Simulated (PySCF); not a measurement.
# C2H3FSSe (SMILES FC(=[Se])CS): M06-2X/aug-cc-pVDZ

What is the vertical singlet–triplet gap of C2H3FSSe at M06-2X/aug-cc-pVDZ? The job is set up through a Python script.

Program for the calculation: PySCF 2.14.0.

## 1. Starting point

The species is C2H3FSSe (8 atoms), meant as a singlet with charge 0. SMILES: `FC(=[Se])CS`. The shape comes from GFN2-xTB, which is rough for such elements, and wasn't checked as a minimum. This is one conformer, not always the lowest.

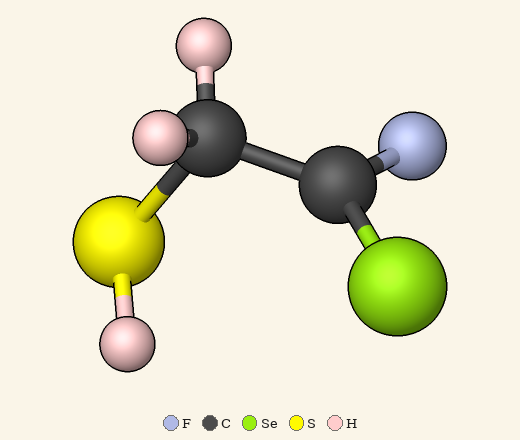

The structure, seen from a chosen angle (fluorine light blue, carbon dark grey, selenium green, sulfur yellow, hydrogen pink).

## 2. A single-point energy at M06-2X/aug-cc-pVDZ

Input file input.xyz:

```xyz
8
C2H3FSSe
F     -1.134320    -1.620770    -0.372840
C      0.003760    -0.925890    -0.367400
Se     1.536220    -1.773240    -0.275840
C     -0.195810     0.537420    -0.391370
S     -0.496560     1.127540     1.332810
H     -1.096370     0.811050    -0.940860
H      0.676910     1.055820    -0.782980
H      0.706180     0.788070     1.798480
```

Input file job.py:

```python
from pyscf import gto, dft

mol = gto.M(
    atom='input.xyz',
    max_memory=1860,
    verbose=4,
    basis='aug-cc-pvdz',
    spin=0,
)

mf = dft.RKS(mol)
mf.xc = 'm06-2x'
mf.conv_tol = 1e-10
mf.grids.level = 0
mf.kernel()
if not mf.converged:
    mf = mf.newton().run(mf.mo_coeff, mf.mo_occ)

e_tot = mf.e_tot
print('Final energy', e_tot)
```

The run is started by

```bash
$ OMP_NUM_THREADS=1 python job.py
```

The program printed:

```text
PySCF version 2.14.0

[INPUT] num. atoms = 8
[INPUT] num. electrons = 74
[INPUT] charge = 0
[INPUT] spin (= nelec alpha-beta = 2S) = 0
[INPUT] symmetry False subgroup None
[INPUT] Mole.unit = angstrom
[INPUT] Symbol           X                Y                Z      unit          X                Y                Z       unit  Magmom
[INPUT]  1 F     -1.134320000000  -1.620770000000  -0.372840000000 AA   -2.143554137617  -3.062811410911  -0.704565488283 Bohr   0.0
[INPUT]  2 C      0.003760000000  -0.925890000000  -0.367400000000 AA    0.007105370228  -1.749678521474  -0.694285378165 Bohr   0.0
[INPUT]  3 Se     1.536220000000  -1.773240000000  -0.275840000000 AA    2.903035067079  -3.350937953124  -0.521262054200 Bohr   0.0
[INPUT]  4 C     -0.195810000000   0.537420000000  -0.391370000000 AA   -0.370027272451   1.015576613864  -0.739582113371 Bohr   0.0
[INPUT]  5 S     -0.496560000000   1.127540000000   1.332810000000 AA   -0.938362404414   2.130741794492   2.518645876082 Bohr   0.0
[INPUT]  6 H     -1.096370000000   0.811050000000  -0.940860000000 AA   -2.071839031189   1.532662373328  -1.777967721558 Bohr   0.0
[INPUT]  7 H      0.676910000000   1.055820000000  -0.782980000000 AA    1.279174510979   1.995210636838  -1.479617761012 Bohr   0.0
[INPUT]  8 H      0.706180000000   0.788070000000   1.798480000000 AA    1.334486794645   1.489236466986   3.398634640508 Bohr   0.0

nuclear repulsion = 395.291597478623
number of shells = 56
number of NR pGTOs = 274
number of NR cGTOs = 159
basis = aug-cc-pvdz
ecp = {}

******** <class 'pyscf.dft.rks.RKS'> ********
method = RKS
initial guess = minao
damping factor = 0
level_shift factor = 0
DIIS = <class 'pyscf.scf.diis.CDIIS'>
diis_start_cycle = 1
diis_space = 8
diis_damp = 0
SCF conv_tol = 1e-10
SCF conv_tol_grad = None
SCF max_cycles = 50
direct_scf = True
direct_scf_tol = 1e-13
XC library pyscf.dft.libxc version 7.0.0
    S. Lehtola, C. Steigemann, M. J.T. Oliveira, and M. A.L. Marques.,  SoftwareX 7, 1–5 (2018)
XC functionals = m06-2x
    Y. Zhao and D. G. Truhlar.,  Theor. Chem. Acc. 120, 215 (2008)
    Y. Zhao and D. G. Truhlar.,  Theor. Chem. Acc. 120, 215 (2008)
radial grids:
    Treutler-Ahlrichs [JCP 102, 346 (1995); DOI:10.1063/1.469408] (M4) radial grids

becke partition: Becke, JCP 88, 2547 (1988); DOI:10.1063/1.454033
pruning grids: <function nwchem_prune>
grids dens level: 0
symmetrized grids: False
atomic radii adjust function: <function treutler_atomic_radii_adjust>
small_rho_cutoff = 0
Set gradient conv threshold to 1e-05
Initial guess from minao.
tot grids = 9192
init E= -2977.10214840058
  HOMO = -0.283077091363296  LUMO = -0.107037965615012  gap/eV = 4.79027
cycle= 1 E= -2977.19813015976  delta_E= -0.096  |g|= 0.598  |ddm|= 3.59
  HOMO = -0.27547955948358  LUMO = -0.134127635360994  gap/eV = 3.84638
cycle= 2 E= -2977.03590896006  delta_E= 0.162  |g|= 1.01  |ddm|= 1.85
  HOMO = -0.294452300355711  LUMO = -0.0732827567617163  gap/eV = 6.01833
cycle= 3 E= -2977.29879409386  delta_E= -0.263  |g|= 0.0791  |ddm|= 1.22
  HOMO = -0.290591877528168  LUMO = -0.0725901528306272  gap/eV = 5.93213
cycle= 4 E= -2977.29965357886  delta_E= -0.000859  |g|= 0.0573  |ddm|= 0.129
  HOMO = -0.294367427714909  LUMO = -0.0696106553406439  gap/eV = 6.11594
cycle= 5 E= -2977.30040805009  delta_E= -0.000754  |g|= 0.00943  |ddm|= 0.0665
  HOMO = -0.294083633346222  LUMO = -0.0691334529512604  gap/eV = 6.12121
cycle= 6 E= -2977.30042664224  delta_E= -1.86e-05  |g|= 0.00304  |ddm|= 0.0147
  HOMO = -0.293923022064709  LUMO = -0.0692005819708807  gap/eV = 6.11501
cycle= 7 E= -2977.30042935899  delta_E= -2.72e-06  |g|= 0.000621  |ddm|= 0.00533
  HOMO = -0.294000429894288  LUMO = -0.069280748939085  gap/eV = 6.11493
cycle= 8 E= -2977.30042951885  delta_E= -1.6e-07  |g|= 0.00016  |ddm|= 0.00148
  HOMO = -0.293979857320252  LUMO = -0.069260685520625  gap/eV = 6.11492
cycle= 9 E= -2977.30042953515  delta_E= -1.63e-08  |g|= 4.47e-05  |ddm|= 0.000475
  HOMO = -0.293987329340734  LUMO = -0.0692609994423625  gap/eV = 6.11511
cycle= 10 E= -2977.3004295368  delta_E= -1.65e-09  |g|= 1.48e-05  |ddm|= 0.000137
  HOMO = -0.293986956442389  LUMO = -0.0692608052949391  gap/eV = 6.11511
cycle= 11 E= -2977.3004295371  delta_E= -3.03e-10  |g|= 6.12e-06  |ddm|= 5.82e-05
  HOMO = -0.293987127912207  LUMO = -0.0692607848776108  gap/eV = 6.11512
cycle= 12 E= -2977.30042953716  delta_E= -6.59e-11  |g|= 2.76e-06  |ddm|= 2.37e-05
  HOMO = -0.293987343694988  LUMO = -0.0692606769772528  gap/eV = 6.11512
Extra cycle  E= -2977.30042953718  delta_E= -1.5e-11  |g|= 2.47e-06  |ddm|= 9.21e-06
converged SCF energy = -2977.30042953718
Final energy -2977.300429537179
```

Run time: 16 s. Hardware: 1 thread of Arm Neoverse V1, shared host; peak memory 0.78 GiB.

## 3. The triplet at the same level

Input file calc.py:

```python
from pyscf import gto, dft

mol = gto.M(
    atom='''
F       -1.134320      -1.620770      -0.372840
C        0.003760      -0.925890      -0.367400
Se       1.536220      -1.773240      -0.275840
C       -0.195810       0.537420      -0.391370
S       -0.496560       1.127540       1.332810
H       -1.096370       0.811050      -0.940860
H        0.676910       1.055820      -0.782980
H        0.706180       0.788070       1.798480
''',
    max_memory=1860,
    basis='aug-cc-pvdz',
    spin=2,
    verbose=3,
)

calc0 = dft.UKS(mol, xc='m06-2x')
calc0.grids.level = 0
calc0.conv_tol = 1e-10
calc0.kernel()
if not calc0.converged:
    calc0 = calc0.newton().run(calc0.mo_coeff, calc0.mo_occ)

e_final = calc0.e_tot
print(f'total energy: {e_final:.8f} hartree')
```

The run is started by

```bash
$ OMP_NUM_THREADS=1 python calc.py
```

The program printed:

```text
WARN: HOMO -0.107037965615012 >= LUMO -0.283077091363295

converged SCF energy = -2977.22232762274  <S^2> = 2.0089661  2S+1 = 3.0059714
total energy: -2977.22232762 hartree
```

It took 35 s on 1 thread of Arm Neoverse V1, shared host; peak memory 0.79 GiB.

## 4. Summary of results

At M06-2X/aug-cc-pVDZ:

| quantity | value |
| --- | --- |
| singlet: total energy | -2977.30043 Eh |
| singlet: dipole moment | 1.96 D |
| singlet: HOMO energy | -8.00 eV |
| singlet: LUMO energy | -1.88 eV |
| singlet: HOMO–LUMO gap | 6.12 eV |
| triplet: total energy | -2977.22233 Eh |
| triplet: dipole moment | 2.03 D |
| triplet: HOMO energy (highest over α and β) | -5.98 eV |
| triplet: LUMO energy (lowest over α and β) | -3.94 eV |
| triplet: ⟨S²⟩ | 2.009 |
| vertical energy of the triplet above the singlet | 2.125 eV |

**Reading.** At this shape the triplet lies 2.13 eV (49 kcal/mol) above the singlet. Mulliken charges (triplet) run from -0.51 on F1 to +0.36 on C2; in a basis this large or diffuse they mean little.
